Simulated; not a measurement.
## Geometry relaxation, with input and output: IrB (part 1 of 2)

IrB (P-6m2, 2 atoms in the cell), computed with DFT, PBEsol, plane waves, PAW, no spin polarisation.

The structure derives from a Materials Project entry. Figures and captions count atoms from 1; the log counts them from 0 in places.

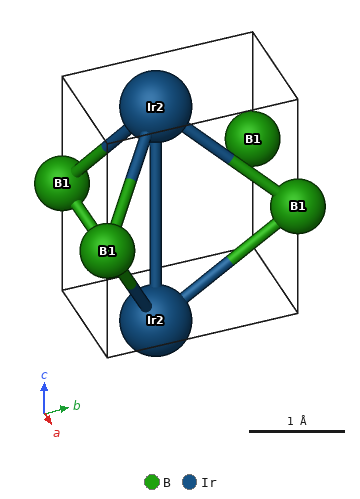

**Figure 1.** The input geometry (ball-and-stick view of the cell of the calculation, seen slightly off an axis; atoms are numbered from 1 in the order of the input). Near neighbours in the crystal (not all of them lie inside the picture): B has 6 Ir at 1.92 Å; Ir has 6 B at 1.92 Å and 2 Ir at 2.34 Å.

## Key numbers

| quantity | value |
| --- | --- |
| outcome | converged |
| space group (tolerance 0.01 Å) | P-6m2 (187) |
| electrons treated | 20 |
| free energy | −11947.0203 eV |
| Fermi energy | 34.625 eV |
| pressure | 328.73 GPa |
| final volume | 14.08 Å³ |
| largest force (length of the vector) at the end | under 0.001 eV/Å |
| final cell | a = 2.564 Å, b = 2.564 Å, c = 2.473 Å, α = 90.00°, β = 90.00°, γ = 120.00° |
| hardware | 1 thread of Arm Neoverse V1, 24 GiB of memory available, shared host |
| wall time | 37 s |
| peak memory | 0.39 GiB |

## Notes

Settings chosen away from the usual ones: basis.ecutwfc = "51.4 Ry". Spin–orbit coupling is left out, which matters for Ir. The cell is under a pressure of 329 GPa at this level, so it is not at its equilibrium volume.

## Input
```yaml
crystal:
  lattice:
    - [2.6351929809, 0.0, 0.0]
    - [-1.3175964904, 2.2821440653, 0.0]
    - [0.0, 0.0, 2.3414203156]
  atoms:
    - { symbol: B, position: [0.0, 0.0, 0.5] }
    - { symbol: Ir, position: [0.6666666667, 0.3333333333, 0.0] }
kpoints:
  mp_grid: { grid: [14, 14, 13] }
scf:
  occupations: { method: fermi_dirac, width: 0.05 }
hamiltonian:
  xc: pbesol
  pseudopotentials: { kind: paw }
output:
  forces: true
  stress: true
  write_density: true
  write_potential: true
  elf: true
  volumetric_format: npy
relax:
  f_tol: 0.01
  max_steps: 30
  cell: { stress_tol: 0.29, fix: [volume] }
basis:
  ecutwfc: "51.4 Ry"
```

Run as:
```bash
dft run input.yaml --threads 1 --pin off --max-ram 2048MiB --backend cpu --events-out ev --progress --plain --runs-dir out
```

## What the program printed
```
Engine: dft, aarch64-unknown-linux-gnu
Pseudopotentials: kind: paw
Pseudopotential: B, paw, valence charge 3, recommended cutoff 420 eV (normal), B.paw
Pseudopotential: Ir, paw, valence charge 17, recommended cutoff 420 eV (normal), Ir.paw
Functional definition: PBEsol
  exchange = pbesol_x
  correlation = pbesol_c
Crystal: 2 atoms, lattice volume = 14.081 Å³
Basis set: ecut = 699.3326265218916 eV, 587 PW (Γ), exchange–correlation on 48×48×48 points (8 copies of the dense FFT grid, shifted against one another)
Bands: 14, of which v1, the nominal top of the filled ones, is band 10 counted from 1 (9 counted from 0)
Symmetry: 12 space group operations
Space group: P-6m2 (ITA 187), of the structure as read, at distance tolerance 2.4e-5 Å
k-points: 168 of 2548 (time reversal used)
Non-local potential: B, projectors of the file, l = 0: 2, l = 1: 2, l = 2: 1
Non-local potential: Ir, projectors of the file, l = 0: 3, l = 1: 2, l = 2: 2, l = 3: 1
PAW form: soft (Blöchl's): semilocal exchange-correlation on the pseudo side does not see the compensation charge
PAW frozen core: B, regenerated for the run's functional, and the local potential with it (the file was generated under x = pbe(κ = 0.804, μ = 0.2195149727645171), c = pbe(β = 0.06672455060314922))
PAW frozen core: Ir, regenerated for the run's functional, and the local potential with it (the file was generated under x = pbe(κ = 0.804, μ = 0.2195149727645171), c = pbe(β = 0.06672455060314922))
PAW one-centre angular grid: B, 110 points (default); XC on 64 Gauss nodes
PAW one-centre angular grid: Ir, 590 points (default); XC on 64 Gauss nodes
Initial density: superposition of atomic densities (neutral atoms: chi_scale 0, normalization atom), corrected by the library's trained network
Initial wavefunctions: pseudopotential atomic-orbital guess
Functional: x = pbesol(κ = 0.804, μ = 0.12345679012345678), c = pbesol(β = 0.046)
SCF iter   1: F=—  HF=-11946.856883 eV  |F-HF|=—  |Δ(HF+E_count)|=         —  Δρ=3.23e-2  dr2=1.17e-1  ethr=1.77e-3  ⟨swp⟩=6.0  Hψ=13296  notcnv=0
preconditioner: auto → none  [metal: Δε(μ)=0.025 eV  Ē_g=15.580 eV  σ=0.050 eV  W_gap=0.12  n_scr=8 (ndim 8)  ℏωp=34.3 eV  f_vac=0.000  D(μ)=0.49/eV (n_scr^D=0)  sad-step TF]
SCF iter   2: F=—  HF=-11946.830354 eV  |F-HF|=—  |Δ(HF+E_count)|=   2.65e-2  Δρ=2.03e-2  dr2=5.26e-2  ethr=5.84e-4  ⟨swp⟩=1.2  Hψ=3722  notcnv=0
SCF iter   3: F=—  HF=-11946.812395 eV  |F-HF|=—  |Δ(HF+E_count)|=   1.80e-2  Δρ=1.49e-3  dr2=1.50e-4  ethr=2.63e-4  ⟨swp⟩=2.1  Hψ=3937  notcnv=0
SCF iter   4: F=—  HF=-11946.812385 eV  |F-HF|=—  |Δ(HF+E_count)|=   1.01e-5  Δρ=3.20e-4  dr2=6.80e-6  ethr=7.51e-7  ⟨swp⟩=2.1  Hψ=3724  notcnv=0
SCF iter   5: F=—  HF=-11946.812390 eV  |F-HF|=—  |Δ(HF+E_count)|=   5.82e-6  Δρ=3.16e-5  dr2=4.78e-8  ethr=3.40e-8  ⟨swp⟩=2.1  Hψ=3753  notcnv=0
SCF iter   6: F=-11946.812390 eV  HF=-11946.812390 eV  |F-HF|=3.24e-10  |Δ(HF+E_count)|=   2.31e-9  Δρ=4.03e-6  dr2=7.90e-10  ethr=2.39e-10  ⟨swp⟩=5.7  Hψ=13777  notcnv=0
SCF 1 converged in 6 iterations: F = -11946.812390 eV  dr2 = 7.90e-10
  greatest PAW one-centre occupation: 1.007 electrons in one spin orbital (limit 2), on the Ir atom at site 1 (counted from 0), in its partial waves of l = 1
relax step   1: F+E_penalty+E_count = -11946.81239034 eV  Δ(F+E_penalty+E_count) = +0.000e0 eV  max|allowed force component| = 9.599e-17 eV/Å  Δτ_max = 0.0000 Å  P = +340.851 GPa  Ω = 14.081 Å³  fix = [volume]  reactions: volume +340.851 GPa  (6 SCF iters, dr2 threshold 1.00e-7 eV, accepted)
Basis set: ecut = 699.3326265218916 eV, 599 PW (Γ), exchange–correlation on 48×48×48 points (8 copies of the dense FFT grid, shifted against one another)
Initial density: handed on by an earlier stage of this run
Initial wavefunctions: those handed on with the density
iter 1 solved again at ethr=4.80e-5 eV; its pass at ethr=3.10e-3 eV (dr2=9.61e-3 eV) is discarded
SCF iter   1: F=—  HF=-11947.021725 eV  |F-HF|=—  |Δ(HF+E_count)|=         —  Δρ=1.10e-2  dr2=9.99e-3  ethr=4.80e-5  ⟨swp⟩=1.3  Hψ=16356  notcnv=0
preconditioner: auto → none  [metal: Δε(μ)=0.059 eV  Ē_g=15.418 eV  σ=0.050 eV  W_gap=0.27  n_scr=8 (ndim 8)  ℏωp=34.3 eV  f_vac=0.000  D(μ)=0.68/eV (n_scr^D=8)]
SCF iter   2: F=—  HF=-11947.017951 eV  |F-HF|=—  |Δ(HF+E_count)|=   3.77e-3  Δρ=4.07e-3  dr2=9.04e-4  ethr=4.80e-5  ⟨swp⟩=2.8  Hψ=4201  notcnv=0
SCF iter   3: F=—  HF=-11947.017737 eV  |F-HF|=—  |Δ(HF+E_count)|=   2.15e-4  Δρ=9.33e-4  dr2=3.09e-5  ethr=4.52e-6  ⟨swp⟩=2.6  Hψ=3533  notcnv=0
SCF iter   4: F=—  HF=-11947.017748 eV  |F-HF|=—  |Δ(HF+E_count)|=   1.13e-5  Δρ=6.41e-5  dr2=1.30e-7  ethr=1.54e-7  ⟨swp⟩=1.1  Hψ=2416  notcnv=0
iter 5 did not close the SCF: its close was put off for the readings that it lacked (scf_convergence_deferred on its scf_iter line)
SCF iter   5: F=-11947.017748 eV  HF=-11947.017748 eV  |F-HF|=2.36e-9  |Δ(HF+E_count)|=   8.50e-8  Δρ=9.54e-6  dr2=4.61e-9  ethr=6.49e-10  ⟨swp⟩=2.1  Hψ=3996  notcnv=0
SCF iter   6: F=-11947.017748 eV  HF=-11947.017748 eV  |F-HF|=6.55e-11  |Δ(HF+E_count)|=  9.33e-10  Δρ=1.44e-6  dr2=1.15e-10  ethr=2.31e-11  ⟨swp⟩=5.2  Hψ=12813  notcnv=0
SCF 2 converged in 6 iterations: F = -11947.017748 eV  dr2 = 1.15e-10
  greatest PAW one-centre occupation: 1.006 electrons in one spin orbital (limit 2), on the Ir atom at site 1 (counted from 0), in its partial waves of l = 1
relax step   2: F+E_penalty+E_count = -11947.01774816 eV  Δ(F+E_penalty+E_count) = -2.054e-1 eV  max|allowed force component| = 1.110e-16 eV/Å  Δτ_max = 0.0000 Å  P = +329.659 GPa  Ω = 14.081 Å³  energy of the carried Pulay correction = -7.885e-6 eV  fix = [volume]  reactions: volume +329.659 GPa  (6 SCF iters, dr2 threshold 2.00e-7 eV, accepted)
iter 1 solved again at ethr=2.75e-7 eV; its pass at ethr=3.10e-3 eV (dr2=5.50e-5 eV) is discarded
SCF iter   1: F=—  HF=-11947.019989 eV  |F-HF|=—  |Δ(HF+E_count)|=         —  Δρ=9.56e-4  dr2=4.99e-5  ethr=2.75e-7  ⟨swp⟩=3.1  Hψ=15155  notcnv=0
preconditioner: auto → none  [metal: Δε(μ)=0.027 eV  Ē_g=15.402 eV  σ=0.050 eV  W_gap=0.13  n_scr=8 (ndim 8)  ℏωp=34.3 eV  f_vac=0.000  D(μ)=0.67/eV (n_scr^D=8)]
SCF iter   2: F=—  HF=-11947.019977 eV  |F-HF|=—  |Δ(HF+E_count)|=   1.18e-5  Δρ=4.51e-4  dr2=9.34e-6  ethr=2.49e-7  ⟨swp⟩=1.3  Hψ=2638  notcnv=0
iter 3 did not close the SCF: its close was put off for the readings that it lacked (scf_convergence_deferred on its scf_iter line)
SCF iter   3: F=-11947.019975 eV  HF=-11947.019975 eV  |F-HF|=3.81e-8  |Δ(HF+E_count)|=   2.13e-6  Δρ=4.10e-5  dr2=8.89e-8  ethr=4.67e-8  ⟨swp⟩=1.6  Hψ=2758  notcnv=0
iter 4 did not close the SCF: its close was put off for the readings that it lacked (scf_convergence_deferred on its scf_iter line)
SCF iter   4: F=-11947.019975 eV  HF=-11947.019975 eV  |F-HF|=2.16e-10  |Δ(HF+E_count)|=   2.07e-8  Δρ=6.87e-6  dr2=1.38e-9  ethr=4.45e-10  ⟨swp⟩=2.3  Hψ=3742  notcnv=0
iter 5 did not close the SCF: its close was put off for the readings that it lacked (scf_convergence_deferred on its scf_iter line)
SCF iter   5: F=-11947.019975 eV  HF=-11947.019975 eV  |F-HF|=9.09e-12  |Δ(HF+E_count)|=  5.06e-10  Δρ=8.92e-7  dr2=3.27e-11  ethr=6.91e-12  ⟨swp⟩=1.8  Hψ=2955  notcnv=0
SCF iter   6: F=-11947.019975 eV  HF=-11947.019975 eV  |F-HF|=7.28e-12  |Δ(HF+E_count)|=  1.27e-11  Δρ=5.98e-8  dr2=1.32e-13  ethr=1.00e-12  ⟨swp⟩=4.9  Hψ=10640  notcnv=0
SCF 3 converged in 6 iterations: F = -11947.019975 eV  dr2 = 1.32e-13
relax step   3: F+E_penalty+E_count = -11947.01997464 eV  Δ(F+E_penalty+E_count) = -2.226e-3 eV  max|allowed force component| = 1.064e-16 eV/Å  Δτ_max = 0.0000 Å  P = +329.027 GPa  Ω = 14.081 Å³  energy of the carried Pulay correction = -8.601e-6 eV  fix = [volume]  reactions: volume +329.027 GPa  (6 SCF iters, dr2 threshold 2.00e-7 eV, accepted)
iter 1 solved again at ethr=9.14e-8 eV; its pass at ethr=3.10e-3 eV (dr2=1.83e-5 eV) is discarded
SCF iter   1: F=—  HF=-11947.020268 eV  |F-HF|=—  |Δ(HF+E_count)|=         —  Δρ=5.53e-4  dr2=2.02e-5  ethr=9.14e-8  ⟨swp⟩=3.1  Hψ=14988  notcnv=0
preconditioner: auto → none  [metal: Δε(μ)=0.044 eV  Ē_g=15.394 eV  σ=0.050 eV  W_gap=0.22  n_scr=8 (ndim 8)  ℏωp=34.3 eV  f_vac=0.000  D(μ)=0.67/eV (n_scr^D=8)]
SCF iter   2: F=—  HF=-11947.020262 eV  |F-HF|=—  |Δ(HF+E_count)|=   5.63e-6  Δρ=2.55e-4  dr2=3.44e-6  ethr=9.14e-8  ⟨swp⟩=2.1  Hψ=3163  notcnv=0
iter 3 did not close the SCF: its close was put off for the readings that it lacked (scf_convergence_deferred on its scf_iter line)
SCF iter   3: F=-11947.020261 eV  HF=-11947.020261 eV  |F-HF|=3.15e-9  |Δ(HF+E_count)|=   8.33e-7  Δρ=2.79e-5  dr2=2.57e-8  ethr=1.72e-8  ⟨swp⟩=2.4  Hψ=3249  notcnv=0
iter 4 did not close the SCF: its close was put off for the readings that it lacked (scf_convergence_deferred on its scf_iter line)
SCF iter   4: F=-11947.020261 eV  HF=-11947.020261 eV  |F-HF|=1.46e-11  |Δ(HF+E_count)|=   1.96e-9  Δρ=4.23e-6  dr2=5.98e-10  ethr=1.29e-10  ⟨swp⟩=2.6  Hψ=4152  notcnv=0
iter 5 did not close the SCF: its close was put off for the readings that it lacked (scf_convergence_deferred on its scf_iter line)
SCF iter   5: F=-11947.020261 eV  HF=-11947.020261 eV  |F-HF|=1.82e-12  |Δ(HF+E_count)|=  6.55e-11  Δρ=3.34e-7  dr2=3.91e-12  ethr=2.99e-12  ⟨swp⟩=2.1  Hψ=3405  notcnv=0
SCF iter   6: F=-11947.020261 eV  HF=-11947.020261 eV  |F-HF|=3.64e-12  |Δ(HF+E_count)|=  1.82e-12  Δρ=2.96e-8  dr2=2.24e-14  ethr=1.00e-12  ⟨swp⟩=4.0  Hψ=9786  notcnv=0
SCF 4 converged in 6 iterations: F = -11947.020261 eV  dr2 = 2.24e-14
relax step   4: F+E_penalty+E_count = -11947.02026129 eV  Δ(F+E_penalty+E_count) = -2.867e-4 eV  max|allowed force component| = 1.110e-16 eV/Å  Δτ_max = 0.0000 Å  P = +328.668 GPa  Ω = 14.081 Å³  energy of the carried Pulay correction = -9.045e-6 eV  fix = [volume]  reactions: volume +328.668 GPa  (6 SCF iters, dr2 threshold 2.00e-7 eV, accepted)
iter 1 solved again at ethr=3.31e-9 eV; its pass at ethr=3.10e-3 eV (dr2=6.61e-7 eV) is discarded
SCF iter   1: F=—  HF=-11947.020278 eV  |F-HF|=—  |Δ(HF+E_count)|=         —  Δρ=1.04e-4  dr2=7.09e-7  ethr=3.31e-9  ⟨swp⟩=3.1  Hψ=14742  notcnv=0
preconditioner: auto → none  [metal: Δε(μ)=0.044 eV  Ē_g=15.395 eV  σ=0.050 eV  W_gap=0.22  n_scr=8 (ndim 8)  ℏωp=34.3 eV  f_vac=0.000  D(μ)=0.67/eV (n_scr^D=8)]
iter 2 did not close the SCF: its close was put off for the readings that it lacked (scf_convergence_deferred on its scf_iter line)
SCF iter   2: F=-11947.020278 eV  HF=-11947.020278 eV  |F-HF|=5.56e-8  |Δ(HF+E_count)|=   1.49e-7  Δρ=4.81e-5  dr2=1.20e-7  ethr=3.31e-9  ⟨swp⟩=2.1  Hψ=3149  notcnv=0
iter 3 did not close the SCF: its close was put off for the readings that it lacked (scf_convergence_deferred on its scf_iter line)
SCF iter   3: F=-11947.020278 eV  HF=-11947.020278 eV  |F-HF|=1.00e-10  |Δ(HF+E_count)|=   2.88e-8  Δρ=5.38e-6  dr2=9.50e-10  ethr=6.00e-10  ⟨swp⟩=2.4  Hψ=3260  notcnv=0
iter 4 did not close the SCF: its close was put off for the readings that it lacked (scf_convergence_deferred on its scf_iter line)
SCF iter   4: F=-11947.020278 eV  HF=-11947.020278 eV  |F-HF|=3.64e-12  |Δ(HF+E_count)|=  7.64e-11  Δρ=7.80e-7  dr2=1.97e-11  ethr=4.75e-12  ⟨swp⟩=2.5  Hψ=4050  notcnv=0
iter 5 did not close the SCF: its close was put off for the readings that it lacked (scf_convergence_deferred on its scf_iter line)
SCF iter   5: F=-11947.020278 eV  HF=-11947.020278 eV  |F-HF|=1.82e-12  |Δ(HF+E_count)|=  9.09e-12  Δρ=6.96e-8  dr2=1.90e-13  ethr=1.00e-12  ⟨swp⟩=1.0  Hψ=2352  notcnv=0
SCF iter   6: F=-11947.020278 eV  HF=-11947.020278 eV  |F-HF|=0.00e0  |Δ(HF+E_count)|=  5.46e-12  Δρ=9.57e-9  dr2=7.27e-15  ethr=1.00e-12  ⟨swp⟩=3.8  Hψ=8754  notcnv=0
SCF 5 converged in 6 iterations: F = -11947.020278 eV  dr2 = 7.27e-15
relax step   5: F+E_penalty+E_count = -11947.02027803 eV  Δ(F+E_penalty+E_count) = -1.674e-5 eV  max|allowed force component| = 1.018e-16 eV/Å  Δτ_max = 0.0000 Å  P = +328.736 GPa  Ω = 14.081 Å³  energy of the carried Pulay correction = -8.960e-6 eV  fix = [volume]  reactions: volume +328.736 GPa  (6 SCF iters, dr2 threshold 2.00e-7 eV, accepted)
Initial wavefunctions: pseudopotential atomic-orbital guess (no wavefunctions were taken with the density)
iter 1 solved again at ethr=1.33e-8 eV; its pass at ethr=3.10e-3 eV (dr2=2.67e-6 eV) is discarded
SCF iter   1: F=—  HF=-11947.020296 eV  |F-HF|=—  |Δ(HF+E_count)|=         —  Δρ=2.48e-4  dr2=1.34e-7  ethr=1.33e-8  ⟨swp⟩=4.0  Hψ=20094  notcnv=0
SCF iter   2: F=—  HF=-11947.020306 eV  |F-HF|=—  |Δ(HF+E_count)|=   1.00e-5  Δρ=1.24e-4  dr2=3.34e-8  ethr=6.68e-10  ⟨swp⟩=1.0  Hψ=2362  notcnv=0
iter 3 did not close the SCF: its close was put off for the readings that it lacked (scf_convergence_deferred on its scf_iter line)
SCF iter   3: F=-11947.020307 eV  HF=-11947.020307 eV  |F-HF|=7.28e-12  |Δ(HF+E_count)|=   4.98e-7  Δρ=3.25e-7  dr2=8.00e-12  ethr=1.67e-10  ⟨swp⟩=1.0  Hψ=2353  notcnv=0
iter 4 did not close the SCF: its close was put off for the readings that it lacked (scf_convergence_deferred on its scf_iter line)
SCF iter   4: F=-11947.020307 eV  HF=-11947.020307 eV  |F-HF|=5.46e-12  |Δ(HF+E_count)|=  1.64e-11  Δρ=1.10e-7  dr2=5.24e-13  ethr=1.00e-12  ⟨swp⟩=1.8  Hψ=2909  notcnv=0
iter 5 did not close the SCF: its close was put off for the readings that it lacked (scf_convergence_deferred on its scf_iter line)
SCF iter   5: F=-11947.020307 eV  HF=-11947.020307 eV  |F-HF|=5.46e-12  |Δ(HF+E_count)|=  7.28e-12  Δρ=3.25e-8  dr2=2.23e-14  ethr=1.00e-12  ⟨swp⟩=1.0  Hψ=2352  notcnv=0
iter 6 did not close the SCF: its close was put off for the readings that it lacked (scf_convergence_deferred on its scf_iter line)
SCF iter   6: F=-11947.020307 eV  HF=-11947.020307 eV  |F-HF|=9.09e-12  |Δ(HF+E_count)|=  3.64e-12  Δρ=6.88e-9  dr2=4.62e-15  ethr=1.00e-12  ⟨swp⟩=1.0  Hψ=2352  notcnv=0
SCF iter   7: F=-11947.020307 eV  HF=-11947.020307 eV  |F-HF|=1.82e-12  |Δ(HF+E_count)|=  5.46e-12  Δρ=1.50e-9  dr2=1.83e-16  ethr=1.00e-12  ⟨swp⟩=2.9  Hψ=7840  notcnv=0
SCF 6 converged in 7 iterations: F = -11947.020307 eV  dr2 = 1.83e-16
relax step   6: F+E_penalty+E_count = -11947.02030677 eV  Δ(F+E_penalty+E_count) = -2.873e-5 eV  max|allowed force component| = 1.203e-16 eV/Å  Δτ_max = 0.0000 Å  P = +328.734 GPa  Ω = 14.081 Å³  fix = [volume]  reactions: volume +328.734 GPa  stress off target by 7.56e-3 GPa on what of the cell is left free  SCF on the basis re-selected at this cell (its energy is not comparable with the rows above)  (7 SCF iters)
```
